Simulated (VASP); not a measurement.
**Dielectric calculation, with input and output: TiO2 (part 1 of 2)**

- system: TiO2 (P3₁21, 9 atoms in the cell)
- method: Kohn-Sham DFT of a periodic cell, LDA, VASP PAW LDA potentials, recommended, no spin polarisation (VASP 6.6.1)

The structure derives from a Materials Project entry. It belongs to a series of runs on one base structure; here: grid = ENCUT=250 k=2x2x2 EDIFF=1e-08 PREC=Accurate LREAL=False SIGMA=0.01.

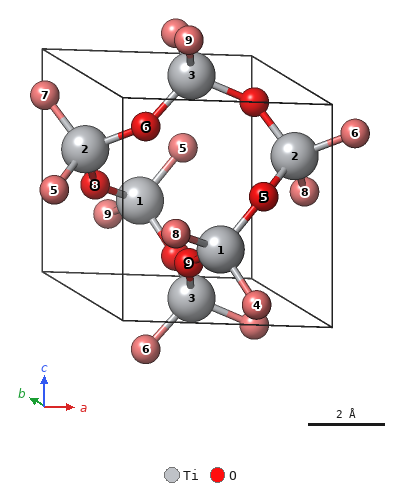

*The structure as given in the input (ball-and-stick view of the cell of the calculation, seen slightly off an axis; neighbours outside the cell are drawn fainter; atoms are numbered from 1 in the order of the input). An atom can appear more than once, as a periodic image.*

Near neighbours in the periodic cell (some may lie outside the picture): Ti has 4 O at 1.81 to 1.82 Å; O has 2 Ti at 1.81 to 1.82 Å.

**INCAR**
```
PREC     = Accurate       # precision mode
ENCUT    = 250            # plane-wave cutoff, eV
EDIFF    = 1E-8           # SCF threshold, eV
ISMEAR   = 0              # smearing method
SIGMA    = 0.01           # smearing width, eV
LREAL    = False          # projectors in reciprocal space
LASPH    = True           # aspherical terms in the spheres
NELM     = 100            # most SCF steps
ALGO     = Normal         # electronic algorithm
ISIF     = 2              # what is computed and relaxed
LWAVE    = False          # write WAVECAR
LCHARG   = False          # write CHGCAR
GGA      = CA             # functional
LEPSILON = True           # dielectric tensor by DFPT
```

**KPOINTS**
```
regular mesh
0
Gamma
  2 2 2
```

**POSCAR**
```
TiO2
1.0
    5.5822227355      0.0000000000      0.0000000000
   -2.7911113678      4.8343466985      0.0000000000
    0.0000000000      0.0000000000      6.0824678800
Ti O
3 6
Direct
    0.4669367500      0.0000000000      0.3333333333
    0.0000000000      0.4669367500      0.6666666667
    0.5330632500      0.5330632500      0.0000000000
    0.5810657200      0.8514331800      0.1206639333
    0.7296325400      0.1485668200      0.5460027333
    0.2703674600      0.4189342800      0.7873306000
    0.8514331800      0.5810657200      0.8793360667
    0.1485668200      0.7296325400      0.4539972667
    0.4189342800      0.2703674600      0.2126694000
```

Run as:
```bash
cat potpaw_LDA.64/Ti_sv/POTCAR potpaw_LDA.64/O/POTCAR > POTCAR
mpirun -np 1 vasp_std > vasp.out
```

**OSZICAR**
```
N       E                     dE             d eps       ncg     rms          rms(c)
DAV:   1     0.685621767547E+03    0.68562E+03   -0.26720E+04   376   0.111E+03
DAV:   2    -0.171796423436E+02   -0.70280E+03   -0.68865E+03   465   0.404E+02
DAV:   3    -0.982101571266E+02   -0.81031E+02   -0.80850E+02   445   0.147E+02
DAV:   4    -0.105632014712E+03   -0.74219E+01   -0.74153E+01   560   0.373E+01
DAV:   5    -0.106029195484E+03   -0.39718E+00   -0.39714E+00   485   0.607E+00    0.377E+01
DAV:   6    -0.890163854092E+02    0.17013E+02   -0.12184E+02   506   0.829E+01    0.163E+01
DAV:   7    -0.885461027087E+02    0.47028E+00   -0.19703E+01   512   0.248E+01    0.101E+01
DAV:   8    -0.883416120128E+02    0.20449E+00   -0.29004E+00   493   0.124E+01    0.288E+00
DAV:   9    -0.882628688291E+02    0.78743E-01   -0.95501E-01   485   0.748E+00    0.115E+00
DAV:  10    -0.882592985885E+02    0.35702E-02   -0.64562E-02   450   0.142E+00    0.134E-01
[... 207 further cycles ...]
RMM:  12    -0.136135954578E+01    0.26983E-04    0.23390E-04   823   0.925E-03    0.115E-03
RMM:  13    -0.136136754612E+01   -0.80003E-05    0.50667E-05   866   0.544E-03    0.133E-03
RMM:  14    -0.136136494454E+01    0.26016E-05    0.15264E-04   789   0.394E-03    0.223E-03
RMM:  15    -0.136135740923E+01    0.75353E-05    0.32137E-04   719   0.368E-03    0.763E-04
RMM:  16    -0.136137050328E+01   -0.13094E-04    0.30490E-04   776   0.303E-03    0.910E-04
RMM:  17    -0.136137446360E+01   -0.39603E-05    0.31264E-04   766   0.255E-03    0.134E-03
RMM:  18    -0.136138584386E+01   -0.11380E-04    0.31238E-04   747   0.252E-03    0.203E-03
RMM:  19    -0.136139498191E+01   -0.91381E-05    0.16107E-04   807   0.219E-03    0.186E-03
RMM:  20    -0.136139122625E+01    0.37557E-05    0.22093E-04   830   0.209E-03    0.185E-03
RMM:  21    -0.136139381939E+01   -0.25931E-05    0.18014E-04   810   0.208E-03    0.180E-03
```

**Parts of OUTCAR**
```
PREC = Accurate
   ENCUT = 250
   EDIFF = 1E-8
   ISMEAR = 0
   LREAL = False
   LASPH = True
   NELM = 100
   ISIF = 2
   GGA = CA
   LEPSILON = True

 Found      4 irreducible k-points:

 Following reciprocal coordinates:
            Coordinates               Weight
  0.000000  0.000000  0.000000      1.000000
  0.500000  0.000000  0.000000      3.000000
  0.000000  0.000000  0.500000      1.000000
  0.500000  0.000000  0.500000      3.000000
   k-points           NKPTS =      4   k-points in BZ     NKDIM =      4   number of bands    NBANDS=     43
   number of dos      NEDOS =    301   number of ions     NIONS =      9
   total plane-waves  NPLWV =  28800
   dimension x,y,z NGX =    30 NGY =   30 NGZ =   32
   dimension x,y,z NGXF=    60 NGYF=   60 NGZF=   64
   ions per type =               3   6
   NGX,Y,Z   is equivalent  to a cutoff of   8.93,  8.93,  8.75 a.u.
   NGXF,Y,Z  is equivalent  to a cutoff of  17.87, 17.87, 17.49 a.u.
 SYSTEM =  unknown system
   PREC   = accura    normal or accurate (medium, high low for compatibility)
   ISTART =      0    job   : 0-new  1-cont  2-samecut
   ICHARG =      2    charge: 1-file 2-atom 10-const
   ISPIN  =      1    spin polarized calculation?
   LNONCOLLINEAR =      F non collinear calculations
   LSORBIT =      F    spin-orbit coupling
   LASPH  =      T    aspherical Exc in radial PAW
   ENCUT  =  250.0 eV  18.37 Ry    4.29 a.u.   7.20  7.20  7.84*2*pi/ulx,y,z
   NELM   =    100;   NELMIN=  2; NELMDL= -5     # of ELM steps
   EDIFF  = 0.1E-07   stopping-criterion for ELM
   LREAL  =      F    real-space projection
   EDIFFG = 0.1E-06   stopping-criterion for IOM
   NSW    =      0    number of steps for IOM
   IBRION =     -1    ionic relax: 0-MD 1-quasi-New 2-CG
   NFREE  =      0    steps in history (QN), initial steepest desc. (CG)
   ISIF   =      2    stress and relaxation
   ISYM   =      2    0-nonsym 1-usesym 2-fastsym
   POTIM  = 0.5000    time-step for ionic-motion
   TEBEG  =    0.0;   TEEND  =   0.0 temperature during run
   PSTRESS=    0.0 pullay stress
   NELECT =      72.0000    total number of electrons
   NUPDOWN=      -1.0000    fix difference up-down
   EMIN   =  10.00;   EMAX   =-10.00  energy-range for DOS
   EFERMI =   0.00;   METHOD = LEGACY
   ISMEAR =     0;   SIGMA  =   0.01  broadening in eV -4-tet -1-fermi 0-gaus
   EFERMI_NEDOS =   21; number of points for ismear=-14 and -15
   IALGO  =     38    algorithm
   IMIX   =      4    mixing-type and parameters
     AMIX     =   0.40;   BMIX     =  1.00
     AMIX_MAG =   1.60;   BMIX_MAG =  1.00
  volume/ion in A,a.u.               =      18.24       123.08
  Fermi-wavevector in a.u.,A,eV,Ry     =   1.243877  2.350587 21.051339  1.547230
  Thomas-Fermi vector in A             =   2.378168
   LORBIT       =      0    0 simple, 1 ext, 2 COOP (PROOUT), +10 PAW based schemes
   GGA     = CA    functional components
   LHFCALC =     F    Hartree Fock is set to
   AEXX    =    0.0000 exact exchange contribution
   IVDW    =     0    specifies the selected vdW correction
   LEPSILON=     T    determine dielectric tensor
   LRPA    =     F    only Hartree local field effects (RPA)
 non-spin polarized calculation
 Gauss-broadening in eV      SIGMA  =   0.01
  energy-cutoff  :      250.00
  volume of cell :      164.14
 maximum number of plane-waves:      1485
 NGX is ok and might be reduce to    30
   NGX = 15   NGY = 15   NGZ = 15

--------------------------------------- Ionic step        1  -------------------------------------------

 number of electron      71.9999943 magnetization

 E-fermi :  -1.3108     XC(G=0):  -8.6351     alpha+bet : -7.8062

 val. band max:       -1.4137862943   @ k =   0.0000   0.0000   0.5000
 cond. band min:       2.1260557292   @ k =   0.0000   0.0000   0.5000
 fundamental gap:      3.5398420236
 Fermi energy:        -1.3108043845

 k-point     1 :       0.0000    0.0000    0.0000
  band No.  band energies     occupation
      1     -55.9176      2.00000
      2     -55.9047      2.00000
      3     -55.9047      2.00000
      4     -32.8049      2.00000
      5     -32.7730      2.00000
      6     -32.7730      2.00000
      7     -32.7491      2.00000
      8     -32.7491      2.00000
      9     -32.6405      2.00000
     10     -32.6360      2.00000
     11     -32.6249      2.00000
     12     -32.6249      2.00000
     13     -17.5275      2.00000
     14     -17.0030      2.00000
     15     -17.0029      2.00000
     16     -16.8758      2.00000
     17     -16.8758      2.00000
     18     -16.8339      2.00000
     19      -4.3426      2.00000
     20      -4.3426      2.00000
     21      -4.2800      2.00000
     22      -4.1776      2.00000
     23      -4.1776      2.00000
     24      -3.9525      2.00000
     25      -3.9201      2.00000
     26      -3.7654      2.00000
     27      -3.7654      2.00000
     28      -2.7151      2.00000
     29      -2.7151      2.00000
     30      -2.5735      2.00000
     31      -2.3010      2.00000
     32      -2.2804      2.00000
     33      -2.2804      2.00000
     34      -1.7593      2.00000
     35      -1.7593      2.00000
     36      -1.7454      2.00000
     37       2.1792      0.00000
     38       2.7652      0.00000
     39       2.7652      0.00000
     40       3.1934      0.00000
     41       3.1934      0.00000
     42       3.3411      0.00000
     43       3.8856      0.00000

 k-point     2 :       0.5000    0.0000    0.0000
  band No.  band energies     occupation
      1     -55.9132      2.00000
      2     -55.9088      2.00000
      3     -55.9044      2.00000
      4     -32.7992      2.00000
      5     -32.7902      2.00000
      6     -32.7842      2.00000
      7     -32.7418      2.00000
      8     -32.7109      2.00000
      9     -32.6607      2.00000
     10     -32.6389      2.00000
     11     -32.6365      2.00000
     12     -32.6134      2.00000
     13     -17.3353      2.00000
     14     -17.1813      2.00000
     15     -17.0099      2.00000
     16     -16.8603      2.00000
     17     -16.8591      2.00000
     18     -16.8424      2.00000
     19      -4.3486      2.00000
     20      -4.2717      2.00000
     21      -4.2567      2.00000
     22      -4.2408      2.00000
     23      -4.1573      2.00000
     24      -4.0551      2.00000
     25      -3.6470      2.00000
     26      -3.5251      2.00000
     27      -3.4745      2.00000
     28      -3.3493      2.00000
     29      -2.9588      2.00000
     30      -2.7748      2.00000
     31      -2.4385      2.00000
     32      -2.2503      2.00000
     33      -2.2259      2.00000
     34      -2.2097      2.00000
     35      -1.6044      2.00000
     36      -1.4215      2.00000
     37       2.4116      0.00000
     38       2.4152      0.00000
     39       2.7327      0.00000
     40       3.3824      0.00000
     41       3.8602      0.00000
     42       4.0041      0.00000
     43       4.1636      0.00000

 k-point     3 :       0.0000    0.0000    0.5000
  band No.  band energies     occupation
      1     -55.9132      2.00000
      2     -55.9132      2.00000
      3     -55.8994      2.00000
      4     -32.7890      2.00000
      5     -32.7883      2.00000
      6     -32.7883      2.00000
      7     -32.7686      2.00000
      8     -32.6757      2.00000
      9     -32.6757      2.00000
     10     -32.6401      2.00000
     11     -32.6401      2.00000
     12     -32.6088      2.00000
     13     -17.3479      2.00000
     14     -17.3479      2.00000
     15     -16.8683      2.00000
     16     -16.8492      2.00000
     17     -16.8492      2.00000
     18     -16.8398      2.00000
     19      -4.3484      2.00000
     20      -4.3484      2.00000
     21      -4.3113      2.00000
     22      -4.1650      2.00000
     23      -4.1650      2.00000
     24      -4.0372      2.00000
     25      -3.8487      2.00000
     26      -3.4756      2.00000
     27      -3.4756      2.00000
     28      -3.0716      2.00000
     29      -3.0716      2.00000
     30      -2.8920      2.00000
     31      -2.4601      2.00000
     32      -2.4601      2.00000
     33      -2.0379      2.00000
     34      -1.4378      2.00000
     35      -1.4138      2.00000
     36      -1.4138      2.00000
     37       2.1261      0.00000
     38       2.5387      0.00000
     39       2.5387      0.00000
     40       2.9420      0.00000
     41       3.0229      0.00000
     42       3.0229      0.00000
     43       4.2276      0.00000
```

The VASP run behind this (9 atoms in its input) took 2.3 min on one MPI rank of Intel Xeon 6975P-C (Granite Rapids). The host was shared with other jobs.
